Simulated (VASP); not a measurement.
# Absorption of Sr2H3I from time-dependent hybrids

Which functionals bind an exciton in Sr2H3I? The cell has space group P-3m1, a computed entry that need not be the common form of this compound. The start is a computed cell from the Materials Project.

Method: LDA; plane waves and PAW (I, Sr_sv, H), in the first sound run; inputs show where later runs differ, in VASP 6.6.1.

## Step 1: Set-up

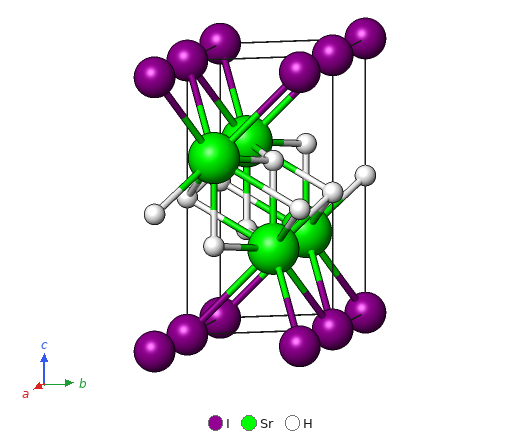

The starting structure, seen slightly off an axis (iodine purple, strontium green, hydrogen white). 2×1×1 cells are drawn. Bonds to atoms that aren't drawn are left out. Some periodic images of atoms are drawn too.

## Step 2: Relaxation

The atoms are relaxed first inside the given cell, which is kept (ISIF = 2), since band edges depend on the positions.

INCAR reads:

```
SYSTEM = Sr2H3I
PREC = Accurate
ENCUT = 400
EDIFF = 1E-06
NELM = 100
ISMEAR = 0
SIGMA = 0.05
LREAL = .FALSE.
ALGO = Normal
GGA = CA
NBANDS = 21
LWAVE = .FALSE.
LCHARG = .FALSE.
KPAR = 4
IBRION = 2
NSW = 60
ISIF = 2
EDIFFG = -0.01
```

POSCAR reads:

```
Sr2H3I
1.0
    4.2427287671      0.0000000000      0.0000000000
   -2.1213643835      3.6743108937      0.0000000000
    0.0000000000      0.0000000000      7.6827474300
I Sr H
1 2 3
Direct
    0.0000000000      0.0000000000      0.0000000000
    0.6666666700      0.3333333300      0.6786552900
    0.3333333300      0.6666666700      0.3213447100
    0.0000000000      0.0000000000      0.5000000000
    0.6666666700      0.3333333300      0.3572515000
    0.3333333300      0.6666666700      0.6427485000
```

KPOINTS reads:

```
Automatic mesh
0
Gamma
6 6 3
0 0 0
```

Potentials, in the order of the species: I, Sr_sv and H (PBE family, release 64).

On the command line:

```bash
> mpirun -np 4 vasp_std
```

Output:

```text
[banner, memory and clock lines left out]
running    4 mpi-ranks, on    1 nodes
 distrk:  each k-point on    1 cores,    4 groups
 distr:  one band on    1 cores,    1 groups

 POSCAR found type information on POSCAR I SrH
 POSCAR found :  3 types and       6 ions
|                                                                             |
|               ----> ADVICE to this user running VASP <----                  |
|                                                                             |
|     You enforced a specific xc type in the INCAR file but a different       |
|     [... a line on the potential file left out ...]
|     I HOPE YOU KNOW WHAT YOU ARE DOING!                                     |
|                                                                             |

 LDA part: xc-table for (Slater(with rela. corr.)+CA(PZ))
 , standard interpolation
 POSCAR, INCAR and KPOINTS ok, starting setup
 FFT: planning ... GRIDC
 FFT: planning ... GRID_SOFT
 FFT: planning ... GRID
 WAVECAR not read
 entering main loop
       N       E                     dE             d eps       ncg     rms          rms(c)
DAV:   1     0.135172845153E+03    0.13517E+03   -0.11937E+04   714   0.101E+03
DAV:   2    -0.104000458308E+02   -0.14557E+03   -0.14037E+03   865   0.238E+02
DAV:   3    -0.224257345123E+02   -0.12026E+02   -0.11966E+02  1226   0.543E+01
DAV:   4    -0.228634879103E+02   -0.43775E+00   -0.43709E+00  1036   0.978E+00
DAV:   5    -0.228770596799E+02   -0.13572E-01   -0.13571E-01  1104   0.133E+00    0.244E+01
DAV:   6    -0.217347853245E+02    0.11423E+01   -0.11124E+00   839   0.519E+00    0.151E+01
DAV:   7    -0.213234908763E+02    0.41129E+00   -0.24696E+00   824   0.807E+00    0.251E+00
DAV:   8    -0.213190134189E+02    0.44775E-02   -0.44266E-01   982   0.297E+00    0.169E+00
DAV:   9    -0.213183857220E+02    0.62770E-03   -0.20936E-02   939   0.636E-01    0.929E-01
DAV:  10    -0.213175759815E+02    0.80974E-03   -0.50000E-03   865   0.386E-01    0.171E-01
DAV:  11    -0.213173991068E+02    0.17687E-03   -0.50017E-04  1031   0.119E-01    0.636E-02
DAV:  12    -0.213173672055E+02    0.31901E-04   -0.16766E-04   954   0.617E-02    0.745E-02
DAV:  13    -0.213173605523E+02    0.66533E-05   -0.40748E-05   954   0.362E-02    0.192E-02
DAV:  14    -0.213173609013E+02   -0.34903E-06   -0.44255E-06   820   0.104E-02
   1 F= -.21317361E+02 E0= -.21317361E+02  d E =-.213174E+02
 curvature:   0.00 expect dE= 0.000E+00 dE for cont linesearch  0.000E+00
 trial: gam= 0.00000 g(F)=  0.155E-03 g(S)=  0.000E+00 ort = 0.000E+00 (trialstep = 0.100E+01)
 search vector abs. value=  0.155E-03
 bond charge predicted
       N       E                     dE             d eps       ncg     rms          rms(c)
DAV:   1    -0.213175110704E+02   -0.15052E-03   -0.24869E-03   799   0.256E-01    0.328E-02
DAV:   2    -0.213175081698E+02    0.29006E-05   -0.22359E-05   928   0.275E-02    0.114E-02
DAV:   3    -0.213175068362E+02    0.13336E-05   -0.23608E-06   844   0.694E-03    0.356E-03
DAV:   4    -0.213175066166E+02    0.21966E-06   -0.49466E-07   562   0.341E-03
   2 F= -.21317507E+02 E0= -.21317507E+02  d E =-.145715E-03
[...]
3 F= -.21317838E+02 E0= -.21317838E+02  d E =-.477253E-03
[...]
4 F= -.21318020E+02 E0= -.21318020E+02  d E =-.659311E-03
[...]
5 F= -.21318036E+02 E0= -.21318036E+02  d E =-.674634E-03
 curvature:  -4.32 expect dE=-0.139E-03 dE for cont linesearch -0.279E-08
 trial: gam= 0.20993 g(F)=  0.322E-04 g(S)=  0.000E+00 ort =-0.316E-06 (trialstep = 0.254E+01)
 search vector abs. value=  0.388E-04
 bond charge predicted
       N       E                     dE             d eps       ncg     rms          rms(c)
DAV:   1    -0.213180477858E+02   -0.11845E-04   -0.19026E-02   714   0.843E-01    0.682E-02
DAV:   2    -0.213180781937E+02   -0.30408E-04   -0.55363E-04   891   0.150E-01    0.387E-02
DAV:   3    -0.213180779596E+02    0.23407E-06   -0.38516E-05  1097   0.231E-02    0.165E-02
DAV:   4    -0.213180777072E+02    0.25238E-06   -0.11646E-06   690   0.590E-03
   6 F= -.21318078E+02 E0= -.21318078E+02  d E =-.421715E-04
 trial-energy change:   -0.000042  1 .order   -0.000044   -0.000081   -0.000007
 step:   2.7703(harm=  2.7703)  dis= 0.00229  next Energy=   -21.318080 (dE=-0.444E-04)
 reached required accuracy - stopping structural energy minimisation
```

Run time: 12 s. Hardware: 4 MPI ranks of AMD EPYC 9R45, shared host; peak memory 0.68 GiB; 41 s of CPU time.

Lines that name or quote the potential files are left out of all logs, and their timing lines are given in words.

Parts of OUTCAR (step 2):

```text
ion  position               nearest neighbor table
   1  0.000  0.000  0.000-   2 3.48   3 3.48   3 3.48   2 3.48   2 3.48   3 3.48
   2  0.667  0.333  0.679-   6 2.47   6 2.47   6 2.47   5 2.47   4 2.81   4 2.81   4 2.81   1 3.48
                             1 3.48   1 3.48   3 3.68   3 3.68   3 3.68
   3  0.333  0.667  0.321-   5 2.47   5 2.47   5 2.47   6 2.47   4 2.81   4 2.81   4 2.81   1 3.48
                             1 3.48   1 3.48   2 3.68   2 3.68   2 3.68
   4  0.000  0.000  0.500-   2 2.81   3 2.81   3 2.81   2 2.81   2 2.81   3 2.81
   5  0.667  0.333  0.357-   3 2.47   3 2.47   3 2.47   2 2.47
   6  0.333  0.667  0.643-   2 2.47   2 2.47   2 2.47   3 2.47

  LATTYP: Found a hexagonal cell.
 ALAT       =     4.2427287671
 C/A-ratio  =     1.8108033418

 Subroutine GETGRP returns: Found 12 space group operations
 (whereof 12 operations were pure point group operations)

The static configuration has the point symmetry D_3d.

 Found     17 irreducible k-points:

   k-points           NKPTS =     17   k-points in BZ     NKDIM =     17   number of bands    NBANDS=     21

   dimension x,y,z NGX =    28 NGY =   28 NGZ =   50
   dimension x,y,z NGXF=    56 NGYF=   56 NGZF=  100

   ENCUT  =  400.0 eV  29.40 Ry    5.42 a.u.   6.92  6.92 12.53*2*pi/ulx,y,z

   NELECT =      30.0000    total number of electrons

 k-points in reciprocal lattice and weights: Automatic mesh
   0.00000000  0.00000000  0.00000000       0.009
   0.16666667 -0.00000000  0.00000000       0.056
   0.33333333 -0.00000000  0.00000000       0.056
   0.50000000 -0.00000000  0.00000000       0.028
   0.16666667  0.16666667  0.00000000       0.056
   0.33333333  0.16666667  0.00000000       0.111
   0.33333333  0.33333333  0.00000000       0.019
   0.00000000  0.00000000  0.33333333       0.019
   0.16666667 -0.00000000  0.33333333       0.056
[...]
-0.16666667  0.50000000  0.33333333       0.111
   0.33333333  0.33333333  0.33333333       0.037

 average (electrostatic) potential at core
       1 -93.5210       2 -37.7745       3 -37.7745       4 -31.1011       5 -31.3536
       6 -31.3536

 E-fermi :   3.2858

 k-point     1 :       0.0000    0.0000    0.0000
  band No.  band energies     occupation
    ...
     11      -1.8306      2.00000
     12       0.4800      2.00000
     13       0.5035      2.00000
     14       0.5035      2.00000
     15       2.9300      2.00000
     16       5.5629      0.00000
     17       5.6308      0.00000
     18       5.6308      0.00000
     19       5.7103      0.00000
     20       5.7103      0.00000
    ...

 k-point     2 :       0.1667   -0.0000    0.0000
  band No.  band energies     occupation
    ...
     11      -1.5985      2.00000
     12      -0.1609      2.00000
     13       0.3498      2.00000
     14       0.3687      2.00000
     15       2.1800      2.00000
     16       5.7364      0.00000
     17       5.7523      0.00000
     18       5.9887      0.00000
     19       6.0928      0.00000
     20       6.3523      0.00000
    ...

 k-point     3 :       0.3333   -0.0000    0.0000
  band No.  band energies     occupation
    ...
     11      -1.1490      2.00000
     12      -0.5937      2.00000
     13       0.0721      2.00000
     14       0.1984      2.00000
     15       1.0719      2.00000
     16       5.6316      0.00000
     17       5.9742      0.00000
     18       6.0714      0.00000
     19       6.2218      0.00000
     20       6.7755      0.00000
    ...

  Total       -2.3668323     -2.3668323     -2.4270111     -0.0000000     -0.0000000      0.0000000
  in kB      -31.6621463    -31.6621463    -32.4671843     -0.0000000     -0.0000000      0.0000000
  external PRESSURE =     -31.9304923 kB  Pullay stress =       0.0000000 kB

  energy-cutoff  :      400.00
  volume of cell :      119.77
      direct lattice vectors                 reciprocal lattice vectors
     4.242728767  0.000000000  0.000000000     0.235697367  0.136079938  0.000000000
    -2.121364384  3.674310894  0.000000000     0.000000000  0.272159877  0.000000000
     0.000000000  0.000000000  7.682747430     0.000000000  0.000000000  0.130161769

 POSITION                                       TOTAL-FORCE (eV/Angst)
 -----------------------------------------------------------------------------------
      4.24273      0.00000      0.00000         0.000000      0.000000      0.000000
      2.12136      1.22477      5.21383        -0.000000      0.000000     -0.001695
     -0.00000      2.44954      2.46892         0.000000     -0.000000      0.001695
      4.24273      0.00000      3.84137         0.000000      0.000000      0.000000
      2.12136      1.22477      2.76260         0.000000      0.000000     -0.000093
     -0.00000      2.44954      4.92015        -0.000000      0.000000      0.000093
 -----------------------------------------------------------------------------------
    total drift:                               -0.000000     -0.000000     -0.000000

  FREE ENERGIE OF THE ION-ELECTRON SYSTEM (eV)
  ---------------------------------------------------
  free  energy   TOTEN  =       -21.3180777072 eV

  energy  without entropy=      -21.3180777072  energy(sigma->0) =      -21.31807771

 reached required accuracy - stopping structural energy minimisation

[... 3 further parts left out ...]
```

CONTCAR:

```
Sr2H3I
   1.00000000000000
     4.2427287671000000    0.0000000000000000    0.0000000000000000
    -2.1213643835000000    3.6743108937000000    0.0000000000000000
     0.0000000000000000    0.0000000000000000    7.6827474300000000
  I               Sr              H
     1     2     3
Direct
     1.0000000000000000    0.0000000000000000    0.0000000000000000
     0.6666666699999979    0.3333333300000021    0.6786412280579949
     0.3333333300000021    0.6666666699999979    0.3213587719420052
     1.0000000000000000    0.0000000000000000    0.5000000000000000
     0.6666666699999979    0.3333333300000021    0.3595851696060089
     0.3333333300000021    0.6666666699999979    0.6404148303939913
```

The PAW data sets were made with PBE, though LDA sets exist; this is a small mismatch. The run keeps the 12 symmetry operations of its start, so it cannot find a distortion of lower symmetry.

Step by step:

```csv
step,energy less that of the first step (eV),largest force (eV/Å)
1,0.0000,0.0398
2,-0.0001,0.0356
3,-0.0005,0.0225
4,-0.0007,0.0210
5,-0.0007,0.0181
6,-0.0007,0.0017
```

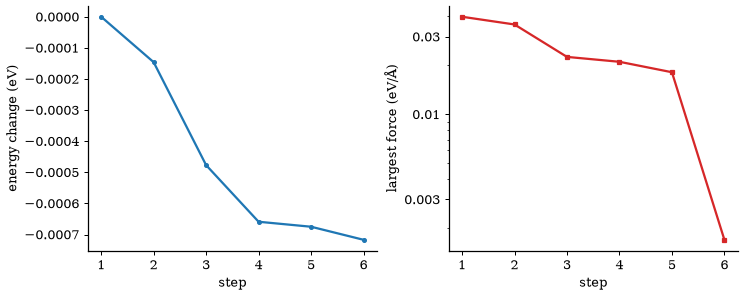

Energy and largest force along the relaxation.

The atoms that moved most (Å):

```
atom     dx     dy      dz  length
  H5  0.000  0.000   0.018   0.018
  H6  0.000  0.000  -0.018   0.018
```

The relaxed structure:

```
I Sr H
1.0
     4.24273    0.00000    0.00000
    -2.12136    3.67431    0.00000
     0.00000    0.00000    7.68275
I Sr H
1 2 3
Direct
  0.00000 0.00000 0.00000
  0.66667 0.33333 0.67864
  0.33333 0.66667 0.32136
  0.00000 0.00000 0.50000
  0.66667 0.33333 0.35959
  0.33333 0.66667 0.64041
```

This step gave:

| Item | Value |
| --- | --- |
| free energy (TOTEN) | -21.32 eV |
| Fermi energy | 3.286 eV |
| pressure | -3.193 GPa |

At LDA, with these data sets, the largest force is down to 0.0017 eV/Å.

## Step 3: Ground state at LDA

The orbitals come from a self-consistent LDA run. EDIFF is tight for accurate orbitals, and a narrow smearing avoids fractional occupations.

INCAR reads:

```
SYSTEM = Sr2H3I
PREC = Accurate
ENCUT = 300
EDIFF = 1E-08
NELM = 100
ISMEAR = 0
SIGMA = 0.01
LREAL = .FALSE.
ALGO = Normal
GGA = CA
NBANDS = 21
LORBIT = 11
LWAVE = .TRUE.
LCHARG = .FALSE.
KPAR = 2
```

POSCAR reads:

```
Sr2H3I
1.0
    4.2427287671      0.0000000000      0.0000000000
   -2.1213643835      3.6743108937      0.0000000000
    0.0000000000      0.0000000000      7.6827474300
I Sr H
1 2 3
Direct
    0.0000000000      0.0000000000      0.0000000000
    0.6666666700      0.3333333300      0.6786412281
    0.3333333300      0.6666666700      0.3213587719
    0.0000000000      0.0000000000      0.5000000000
    0.6666666700      0.3333333300      0.3595851696
    0.3333333300      0.6666666700      0.6404148304
```

KPOINTS reads:

```
Automatic mesh
0
Gamma
3 3 2
0 0 0
```

On the command line:

```bash
> mpirun -np 4 vasp_std
```

Output:

```text
[banner, memory and clock lines left out]
running    4 mpi-ranks, on    1 nodes
 distrk:  each k-point on    2 cores,    2 groups
 distr:  one band on    1 cores,    2 groups

 POSCAR found type information on POSCAR I SrH
 POSCAR found :  3 types and       6 ions
 [... a notice as in an earlier step ...]

 LDA part: xc-table for (Slater(with rela. corr.)+CA(PZ))
 , standard interpolation
|                                                                             |
|           W    W    AA    RRRRR   N    N  II  N    N   GGGG   !!!           |
|           W    W   A  A   R    R  NN   N  II  NN   N  G    G  !!!           |
|           W    W  A    A  R    R  N N  N  II  N N  N  G       !!!           |
|           W WW W  AAAAAA  RRRRR   N  N N  II  N  N N  G  GGG   !            |
|           WW  WW  A    A  R   R   N   NN  II  N   NN  G    G                |
|           W    W  A    A  R    R  N    N  II  N    N   GGGG   !!!           |
|                                                                             |
|     The number of bands has been changed from the values supplied in        |
|     The orbitals not found in the WAVECAR file will be initialized with     |
|     random numbers, which is usually adequate. For correlated               |
|     calculations, however, you should redo the groundstate calculation.     |
|     I found NBANDS = 21. Now, NBANDS = 22.                                  |
|                                                                             |

 POSCAR, INCAR and KPOINTS ok, starting setup
 FFT: planning ... GRIDC
 FFT: planning ... GRID_SOFT
 FFT: planning ... GRID
 WAVECAR not read
 entering main loop
       N       E                     dE             d eps       ncg     rms          rms(c)
DAV:   1     0.110059797407E+03    0.11006E+03   -0.10257E+04   272   0.764E+02
DAV:   2    -0.125758102867E+02   -0.12264E+03   -0.11810E+03   348   0.201E+02
DAV:   3    -0.224383177846E+02   -0.98625E+01   -0.98115E+01   442   0.454E+01
DAV:   4    -0.227789742831E+02   -0.34066E+00   -0.34031E+00   376   0.753E+00
DAV:   5    -0.227872899205E+02   -0.83156E-02   -0.83155E-02   386   0.974E-01    0.247E+01
DAV:   6    -0.216520356621E+02    0.11353E+01   -0.95883E-01   294   0.481E+00    0.152E+01
DAV:   7    -0.212253594247E+02    0.42668E+00   -0.21089E+00   312   0.752E+00    0.265E+00
DAV:   8    -0.212338782673E+02   -0.85188E-02   -0.44279E-01   364   0.266E+00    0.138E+00
DAV:   9    -0.212280009059E+02    0.58774E-02   -0.34622E-02   318   0.735E-01    0.794E-01
DAV:  10    -0.212275972556E+02    0.40365E-03   -0.45952E-03   344   0.357E-01    0.216E-01
DAV:  11    -0.212272341723E+02    0.36308E-03   -0.91121E-04   366   0.129E-01    0.882E-02
DAV:  12    -0.212272082435E+02    0.25929E-04   -0.19615E-04   400   0.780E-02    0.105E-01
DAV:  13    -0.212271999670E+02    0.82765E-05   -0.56668E-05   338   0.444E-02    0.184E-02
DAV:  14    -0.212271990895E+02    0.87746E-06   -0.78281E-06   338   0.137E-02    0.109E-02
DAV:  15    -0.212271990849E+02    0.46166E-08   -0.25546E-06   330   0.739E-03    0.615E-03
DAV:  16    -0.212271990106E+02    0.74248E-07   -0.45423E-07   368   0.322E-03    0.209E-03
DAV:  17    -0.212271990070E+02    0.36339E-08   -0.28147E-08   328   0.837E-04
   1 F= -.21227199E+02 E0= -.21227199E+02  d E =-.123042E-36
 writing wavefunctions
```

The job ended after 1.8 s (4 MPI ranks; peak memory 0.43 GiB; 4.8 s of CPU time).

Parts of OUTCAR (step 3):

```text
The static configuration has the point symmetry D_3d.

 Found      6 irreducible k-points:

   k-points           NKPTS =      6   k-points in BZ     NKDIM =      6   number of bands    NBANDS=     22

   dimension x,y,z NGX =    24 NGY =   24 NGZ =   48
   dimension x,y,z NGXF=    48 NGYF=   48 NGZF=   96

   ENCUT  =  300.0 eV  22.05 Ry    4.70 a.u.   5.99  5.99 10.85*2*pi/ulx,y,z

   NELECT =      30.0000    total number of electrons

 E-fermi :   3.1667

 k-point     1 :       0.0000    0.0000    0.0000
  band No.  band energies     occupation
    ...
     11      -1.8160      2.00000
     12       0.4975      2.00000
     13       0.5278      2.00000
     14       0.5278      2.00000
     15       2.9664      2.00000
     16       5.5689      0.00000
     17       5.6278      0.00000
     18       5.6278      0.00000
     19       5.7089      0.00000
     20       5.7089      0.00000
    ...

 k-point     2 :       0.3333   -0.0000    0.0000
  band No.  band energies     occupation
    ...
     11      -1.1307      2.00000
     12      -0.5729      2.00000
     13       0.0949      2.00000
     14       0.2099      2.00000
     15       1.0945      2.00000
     16       5.6326      0.00000
     17       5.9754      0.00000
     18       6.0697      0.00000
     19       6.2255      0.00000
     20       6.7804      0.00000
    ...

  Total       -2.3058190     -2.3058190     -2.6541126     -0.0000000     -0.0000000      0.0000000
  in kB      -30.8459444    -30.8459444    -35.5052199     -0.0000000     -0.0000000      0.0000000
  external PRESSURE =     -32.3990362 kB  Pullay stress =       0.0000000 kB

  energy-cutoff  :      300.00
  volume of cell :      119.77
      direct lattice vectors                 reciprocal lattice vectors
     4.242728767  0.000000000  0.000000000     0.235697367  0.136079938  0.000000000
    -2.121364384  3.674310894  0.000000000     0.000000000  0.272159877  0.000000000
     0.000000000  0.000000000  7.682747430     0.000000000  0.000000000  0.130161769

 POSITION                                       TOTAL-FORCE (eV/Angst)
 -----------------------------------------------------------------------------------
      0.00000      0.00000      0.00000         0.000000      0.000000      0.000000
      2.12136      1.22477      5.21383        -0.000000      0.000000      0.051164
     -0.00000      2.44954      2.46892         0.000000     -0.000000     -0.051164
      0.00000      0.00000      3.84137         0.000000      0.000000      0.000000
      2.12136      1.22477      2.76260        -0.000000     -0.000000     -0.008121
     -0.00000      2.44954      4.92015         0.000000      0.000000      0.008121
 -----------------------------------------------------------------------------------
    total drift:                               -0.000000     -0.000000      0.000000

  FREE ENERGIE OF THE ION-ELECTRON SYSTEM (eV)
  ---------------------------------------------------
  free  energy   TOTEN  =       -21.2271990070 eV

  energy  without entropy=      -21.2271990070  energy(sigma->0) =      -21.22719901

 total charge
# of ion       s       p       d       tot
------------------------------------------
    1        1.497   2.830   0.006   4.332
    2        2.005   5.707   0.216   7.927
    3        2.005   5.707   0.216   7.927
    4        0.479   0.001   0.000   0.481
    5        0.522   0.002   0.000   0.524
    6        0.522   0.002   0.000   0.524
--------------------------------------------------
tot          7.030  14.248   0.438  21.716

[... 2 parts as in an earlier step ...]

[... 7 further parts left out ...]
```

The gap is read on the k-mesh alone, so it is an upper bound where the band edges lie off the mesh.

A gap read on the k-mesh alone can miss the band edges.

This step gave:

* free energy (TOTEN): -21.23 eV
* Fermi energy: 3.167 eV
* pressure: -3.240 GPa
* gap on the k-mesh: 1.783 eV
* least direct gap on the k-mesh: 2.247 eV

(Part 1 of 3 ends here.)

[Lines on the potential files, build, host, timing and source positions are cut from VASP's logs without a mark.]

[Logs are printed without paths, hosts, clocks, repeated set-up lines and the standing remarks that a program may print on its own settings, such as how far it seeks lower states.]

[Hosts, paths, dates, database ids (printed as entryN), source tags and the programs' standing remarks are cut or masked in the printed files.]

[Pressures printed for these runs are not shown converged in the cutoff: they can be off by several GPa and have the wrong sign.]

[In band tables of VASP the shares of atoms and orbitals are scaled to a sum of 1 inside the atoms' spheres.]
